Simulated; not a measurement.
# What KCaF3 (Pm-3m) distorts into, part 3 of 3

Aim: this structure of KCaF3 (Pm-3m) is to be tested for unstable modes, and one is followed downhill.

DFT PBEsol, scalar-relativistic, plane waves, PAW; PAW set soft_1.

So far. Step 5 (Energy along the mode, all amplitudes (two of the runs …): The lowest of the steps tried is at 0.45 Å, 15.9 meV/atom below the parent; the bottom of the well need not coincide with a step. Step 7 (The new phase in its own primitive cell): The largest force component left is 0.045 meV/Å and the pressure is -0.002 GPa, within the tolerances set. The cell now holds 16.50 Å³/atom. The relaxed cell has a = 6.098, c = 8.877 Å (conventional setting).

### 8. Modes of the new phase, k-mesh 6×6×6

A relaxed structure may still be a saddle point, so its zone-centre modes are computed. The response to a homogeneous field gives the Born charges and the dielectric tensor.

Contents of input.yaml:

```yaml
crystal:
  lattice:
    - [-3.0488868412, 3.0488868412, 4.4384168368]
    - [3.0488868412, -3.0488868412, 4.4384168368]
    - [3.0488868412, 3.0488868412, -4.4384168368]
  atoms:
    - { symbol: K, position: [0.75, 0.25, 0.5] }
    - { symbol: K, position: [0.25, 0.75, 0.5] }
    - { symbol: Ca, position: [0.0, 0.0, 0.0] }
    - { symbol: Ca, position: [0.5, 0.5, 0.0] }
    - { symbol: F, position: [0.8154935173, 0.6845064827, 0.5] }
    - { symbol: F, position: [0.1845064827, 0.3154935173, 0.5] }
    - { symbol: F, position: [0.6845064827, 0.1845064827, 0.8690129653] }
    - { symbol: F, position: [0.3154935173, 0.8154935173, 0.1309870347] }
    - { symbol: F, position: [0.25, 0.25, 0.0] }
    - { symbol: F, position: [0.75, 0.75, 0.0] }
kpoints:
  mp_grid: { grid: [6, 6, 6] }
hamiltonian:
  xc: pbesol
  pseudopotentials: { kind: paw, paw: { folder: soft_1 }, xc_functional: pbe }
scf:
  occupations: { method: fixed }
output:
  eigenvalues: true
phonons:
  method: dfpt
  dielectric: true
  rigid_motions: translations
```

Launch:

```
$ dft run input.yaml --threads 4 --pin off --max-ram 10240MiB --backend cpu --events-out ev --progress --plain --runs-dir out
```

Numbers of over 12 decimals in the logs are rounded to 6 here.

The log of the run:

```text
[...]
Crystal: 10 atoms, lattice volume = 165.033 Å³
Basis set: ecut = 420 eV, 3223 PW (Γ), exchange–correlation on 96×96×96 points (8 copies of the dense FFT grid, shifted against one another)
Bands: 50, of which v1, the nominal top of the filled ones, is band 40 counted from 1 (39 counted from 0)
Symmetry: 16 space group operations
k-points: 112 of 216 (irreducible under 1 space group operation, time reversal used)
[...]
SCF iter   1: F=—  HF=-11453.358070 eV  |F-HF|=—  |Δ(HF+E_count)|=         —  Δρ=1.85e-1  dr2=5.13e1  ethr=3.10e-3  ⟨swp⟩=7.4  Hψ=24584  notcnv=0  defer=784
[...]
SCF iter  12: F=-11439.979125 eV  HF=-11439.979125 eV  |F-HF|=1.09e-11  |Δ(HF+E_count)|=  3.46e-10  Δρ=1.95e-7  dr2=4.59e-11  ethr=1.00e-12  ⟨swp⟩=17.2  Hψ=39434  notcnv=0
SCF 1 converged in 12 iterations: F = -11439.979125 eV  dr2 = 4.59e-11
[...]
NSCF: frozen V_eff on 4 k-points
DFPT response loops at Γ: preconditioner auto → none (the input reference at scf.mixing.eps_inf says where Resta's filter doesn't serve); β = 0.50; Broyden in place of MSR1
SCF converged after 12 iterations
Free energy (F): -11439.979125 eV
[...]
Internal energy: -11439.979125 eV  (E = F + TS)
E sigma→0 (E₀):  -11439.979125 eV
Fermi energy:    1.563712 eV
[...]
--- Band table (eV; the first three rows and the last of 112) ---
  k-point 0: bands = [... 36 lower, 1.5453, 1.5453, 1.5637, 1.5637, 8.1761, 10.5618, 10.5618, 10.7469, ... 6 higher]
  k-point 1: bands = [... 36 lower, 1.4749, 1.4859, 1.5210, 1.5508, 8.5670, 10.6478, 10.6973, 10.8361, ... 6 higher]
  k-point 2: bands = [... 36 lower, 1.3829, 1.4231, 1.4377, 1.5566, 9.5382, 10.8498, 10.8966, 10.9457, ... 6 higher]
  k-point 111: bands = [... 36 lower, 1.1912, 1.4690, 1.5540, 1.5540, 10.0431, 10.8587, 10.8587, 10.9694, ... 6 higher]
--- Phonons (Γ-DFPT): 8 representative perturbations + reference, on 112 of 216 k-points (Σ response iterations 31) ---
  k mesh reduced under 1 symmetry operation, with k and −k counted as one. Each operation leaves every solved perturbation unchanged. A smaller set is not considered because the run solves the response to a homogeneous field
  ASR residual: 1.716e-4 → 0.000e0 eV/Å²; symmetrization residual: 1.227e-5 eV/Å²
  ASR residual per site (eV/Å²): 2.84e-5 2.84e-5 8.11e-5 8.11e-5 1.72e-4 1.72e-4 1.72e-4 1.72e-4 6.36e-5 6.36e-5
  Γ frequencies (cm⁻¹): -57.97 -57.97 0.00 0.00 0.00 58.76 58.76 98.36 98.36 121.34 121.34 122.17 128.53 137.75 154.15 183.65 183.65 194.36 198.71 198.71 230.27 290.93 290.93 294.68 341.98 354.21 376.74 376.74 400.14 452.71
  ε∞ (high-frequency dielectric tensor):
        2.103937     0.000000     0.000000
        0.000000     2.103937     0.000000
        0.000000     0.000000     2.131714
  softest optical mode at Γ: -57.97 cm⁻¹; the repairs (sum rule, projections) moved no ω² at Γ by more than (2.83 cm⁻¹)²
  Born effective charges Z* (e; rows j = field, columns β = displacement):
    site 0:
         1.13264   -0.00000    0.00000
         0.00000    1.13264   -0.00000
         0.00000    0.00000    1.26043
    site 1:
         1.13264   -0.00000    0.00000
         0.00000    1.13264    0.00000
         0.00000    0.00000    1.26043
    site 2:
         2.33432   -0.05429   -0.00000
         0.05429    2.33432   -0.00000
        -0.00000   -0.00000    2.33344
    site 3:
         2.33432    0.05429    0.00000
        -0.05429    2.33432    0.00000
        -0.00000    0.00000    2.33344
    site 4:
        -1.27370   -0.32733    0.00000
        -0.32733   -1.27370   -0.00000
         0.00000   -0.00000   -0.95991
    site 5:
        -1.27370   -0.32733    0.00000
        -0.32733   -1.27370   -0.00000
        -0.00000    0.00000   -0.95991
    site 6:
        -1.27370    0.32733    0.00000
         0.32733   -1.27370   -0.00000
         0.00000   -0.00000   -0.95991
    site 7:
        -1.27370    0.32733    0.00000
         0.32733   -1.27370   -0.00000
         0.00000    0.00000   -0.95991
    site 8:
        -0.91957   -0.00000    0.00000
         0.00000   -0.91957   -0.00000
         0.00000    0.00000   -1.67406
    site 9:
        -0.91957   -0.00000    0.00000
         0.00000   -0.91957   -0.00000
         0.00000    0.00000   -1.67406
  Z* charge neutrality: 1.261e-5 e pre-enforcement
  k-mesh period / interband length: 36.6 Å / 0.88 Å = 41.63 at k = (0.0000, 0.0000, 0.0000), direct gap 6.612 eV — 14 or more, which is no proof of convergence
  optical modes at Γ without the LO–TO term, one row a degenerate level:
      ω (cm⁻¹)  modes    IR ((D/Å)²/amu)
        -57.97      2             0.0000
         58.76      2             6.9531
         98.36      2             0.0000
        121.34      2             1.4973
        122.17      1             0.0000
        128.53      1             4.4662
        137.75      1             0.0000
[...]
optical modes at Γ + LO–TO along q̂ = [1.0000, 0.0000, 0.0000]:
      ω (cm⁻¹)  modes    IR ((D/Å)²/amu)
[...]
optical modes at Γ + LO–TO along q̂ = [0.0000, 1.0000, 0.0000]:
      ω (cm⁻¹)  modes    IR ((D/Å)²/amu)
[...]
optical modes at Γ + LO–TO along q̂ = [0.0000, 0.0000, 1.0000]:
      ω (cm⁻¹)  modes    IR ((D/Å)²/amu)
[...]
157.62      1             0.3114
        183.65      2             5.6069
        198.71      2             0.0000
        230.27      1             0.0000
        243.78      1             2.3669
        290.93      2             1.5201
        294.68      1             0.0000
        341.98      1             0.0000
        354.21      1             0.0000
        376.74      2            20.9128
        452.71      1             0.0000
        497.90      1            16.7474
```

Elapsed: 7.4 min, on 4 threads of Arm Neoverse V1, shared host; peak memory 3.6 GiB; 29 min of CPU time.

This step gave:

- sum-rule residual before enforcement: 1.72e-4 eV/Å²
- miss of the charge sum rule: 1.26e-5 e
- point group: 4/mmm
- highest optical mode at the zone centre (no LO-TO term): 452.7 cm⁻¹
- lowest optical zone-centre mode: -57.97 cm⁻¹
- mean high-frequency dielectric constant: 2.113
- largest Born charge (third of the trace): 2.334 e
- top of the zone-centre spectrum with the field: 497.9 cm⁻¹

Without the LO-TO term. Patterns of degenerate modes are one choice out of their space. The modes at Γ (shares of kinetic energy by element, %) (negative means imaginary):

| mode | frequency (cm⁻¹) | symmetry | K % | Ca % | F % |
| --- | --- | --- | --- | --- | --- |
| 1 | -58.0 | Eg | 17 | 0 | 83 |
| 2 | -58.0 | Eg | 17 | 0 | 83 |
| 3 | 0.0 | acoustic | 29 | 29 | 42 |
| 4 | 0.0 | acoustic | 29 | 29 | 42 |
| 5 | 0.0 | acoustic | 29 | 29 | 42 |
| 6 | 58.8 | Eu | 47 | 1 | 52 |
| 7 | 58.8 | Eu | 47 | 1 | 52 |
| 8 | 98.4 | Eg | 76 | 0 | 24 |
| 9 | 98.4 | Eg | 76 | 0 | 24 |
| 10 | 121.3 | Eu | 19 | 4 | 77 |
| 11 | 121.3 | Eu | 19 | 4 | 77 |
| 12 | 122.2 | B2g | 98 | 0 | 2 |
| 13 | 128.5 | A2u | 68 | 4 | 28 |
| 14 | 137.8 | B1u | 0 | 0 | 100 |
| 15 | 154.2 | A1g | 0 | 0 | 100 |
| 16 | 183.7 | Eu | 5 | 44 | 50 |
| 17 | 183.7 | Eu | 5 | 44 | 50 |
| 18 | 194.4 | A2u | 4 | 40 | 57 |
| 19 | 198.7 | Eg | 7 | 0 | 93 |
| 20 | 198.7 | Eg | 7 | 0 | 93 |
| 21 | 230.3 | B2g | 2 | 0 | 98 |
| 22 | 290.9 | Eu | 0 | 94 | 6 |
| 23 | 290.9 | Eu | 0 | 94 | 6 |
| 24 | 294.7 | A1u | 0 | 100 | 0 |
| 25 | 342.0 | B1g | 0 | 0 | 100 |
| 26 | 354.2 | A2g | 0 | 0 | 100 |
| 27 | 376.7 | Eu | 0 | 27 | 73 |
| 28 | 376.7 | Eu | 0 | 27 | 73 |
| 29 | 400.1 | A2u | 0 | 27 | 73 |
| 30 | 452.7 | A2g | 0 | 0 | 100 |

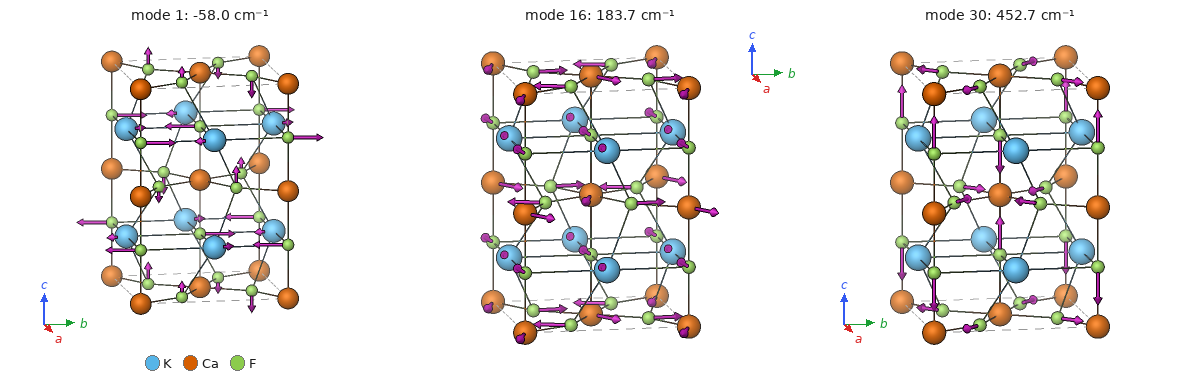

Displacement patterns of modes 1, 16 and 30 at Γ; arrows are exaggerated. Some periodic images of atoms are drawn too.

Optical modes at the zone centre, without and with the macroscopic field of the longitudinal modes; each column is sorted by frequency, so a row need not hold one and the same mode. Modes with and without the field, by row:

| rank among optical modes | no field (cm⁻¹) | q along (1, 0, 0) (cm⁻¹) | q along (0, 0, 1) (cm⁻¹) |
| --- | --- | --- | --- |
| 1 | -58 | -58 | -58 |
| 2 | -58 | -58 | -58 |
| 3 | 58.8 | 58.8 | 58.8 |
| 4 | 58.8 | 98.4 | 58.8 |
| 5 | 98.4 | 98.4 | 98.4 |
| 6 | 98.4 | 100.1 | 98.4 |
| 7 | 121.3 | 121.3 | 121.3 |
| 8 | 121.3 | 122.2 | 121.3 |
| 9 | 122.2 | 128.5 | 122.2 |
| 10 | 128.5 | 135.4 | 137.8 |
| 11 | 137.8 | 137.8 | 154.2 |
| 12 | 154.2 | 154.2 | 157.6 |
| 13 | 183.7 | 183.7 | 183.7 |
| 14 | 183.7 | 194.4 | 183.7 |
| 15 | 194.4 | 198.7 | 198.7 |
| 16 | 198.7 | 198.7 | 198.7 |
| 17 | 198.7 | 219.4 | 230.3 |
| 18 | 230.3 | 230.3 | 243.8 |
| 19 | 290.9 | 290.9 | 290.9 |
| 20 | 290.9 | 294.7 | 290.9 |
| 21 | 294.7 | 296.1 | 294.7 |
| 22 | 342 | 342 | 342 |
| 23 | 354.2 | 354.2 | 354.2 |
| 24 | 376.7 | 376.7 | 376.7 |
| 25 | 376.7 | 400.1 | 376.7 |
| 26 | 400.1 | 452.7 | 452.7 |
| 27 | 452.7 | 475.8 | 497.9 |

Born charge (rows field, columns displacement) (e), principal values of the symmetric part by kind of site:

| atom | atoms with these values | low | middle | high | mean |
| --- | --- | --- | --- | --- | --- |
| K1 | 2 | 1.13 | 1.13 | 1.26 | 1.18 |
| Ca3 | 2 | 2.33 | 2.33 | 2.33 | 2.33 |
| F5 | 4 | -1.60 | -0.96 | -0.95 | -1.17 |
| F9 | 2 | -1.67 | -0.92 | -0.92 | -1.17 |

In full for Ca3:

```
 2.33 -0.05  0.00
 0.05  2.33  0.00
 0.00  0.00  2.33
```

High-frequency dielectric tensor:

```
2.10 0.00 0.00
0.00 2.10 0.00
0.00 0.00 2.13
```

Transverse modes; imaginary modes are left out. Lines of the infrared spectrum (strongest = 100):

| position (cm⁻¹) | relative intensity |
| --- | --- |
| 59 | 33 |
| 98 | 0.0 |
| 121 | 7.2 |
| 122 | 0.0 |
| 128 | 21 |
| 138 | 0.0 |
| 154 | 0.0 |
| 184 | 27 |
| 194 | 18 |
| 199 | 0.0 |
| 230 | 0.0 |
| 291 | 7.3 |
| 295 | 0.0 |
| 342 | 0.0 |
| 354 | 0.0 |
| 377 | 100 |
| 400 | 54 |
| 453 | 0.0 |

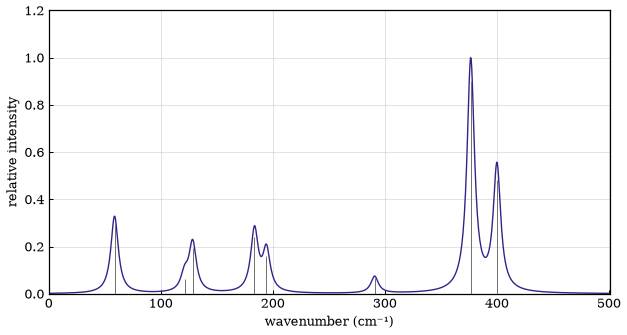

The infrared spectrum, broadened with Lorentzians of width 8 cm⁻¹; bars mark the lines.

Before it was imposed, the acoustic sum rule was missed by 1.7e-4 eV/Å² and the charge sum rule by 1.3e-5 e. Small misses are needed for a sound result but don't prove that mesh and cutoff are converged. The lowest optical mode is imaginary, 58.0i cm⁻¹, so the energy falls along it.

### 9. Results

```yaml
unstable_mode_of_the_parent: q = (-0.5, -0.5, -0.5), 97i cm⁻¹
depth_at_the_lowest_point_sampled: 15.9 meV/atom
largest_atomic_shift_at_that_point: 0.45 Å
space_group_reached_within_0p01_a: I4/mcm
energy_gained_over_the_parent_first_relaxation_on_the_mesh_of_the_frozen_mode: 21.3 meV/atom
volume_per_atom_phase_reached: 16.5 Å³
gap_on_the_k_mesh_phase_reached: 6.61 eV
lowest_optical_zone_centre_mode_phase_reached: -58.0 cm⁻¹
highest_optical_mode_at_the_zone_centre_no_lo_to_term_phase_reached: 453 cm⁻¹
```

In words: Along this mode the structure falls into I4/mcm, 21.3 meV/atom below the parent. At the parent's cell the well is 15.88 meV/atom deep on the steps tried, with its lowest point at a shift of 0.45 Å. Relaxing atoms and cell changes the gain by +5.46 meV/atom against the lowest step (energies at zero smearing). The new phase still has an imaginary mode at the zone centre of its cell, so it is a saddle point on the way to a lower structure. Of the 4 patterns followed to their end from this parent, this one ends 3.27 meV/atom above the lowest, Imma. Another end point lies within 1 meV/atom; how such a difference moves with mesh and cutoff was not tested. Each path keeps the symmetry of its pattern, so a lower phase may lie along a pattern not tried. The PAW files were made for PBE and serve the other functionals too.

[Logs are printed without paths, hosts, clocks, repeated set-up lines and the standing remarks that a program may print on its own settings, such as how far it seeks lower states.]

[Hosts, paths, dates, database ids (printed as entryN), source tags and the programs' standing remarks are cut or masked in the printed files.]
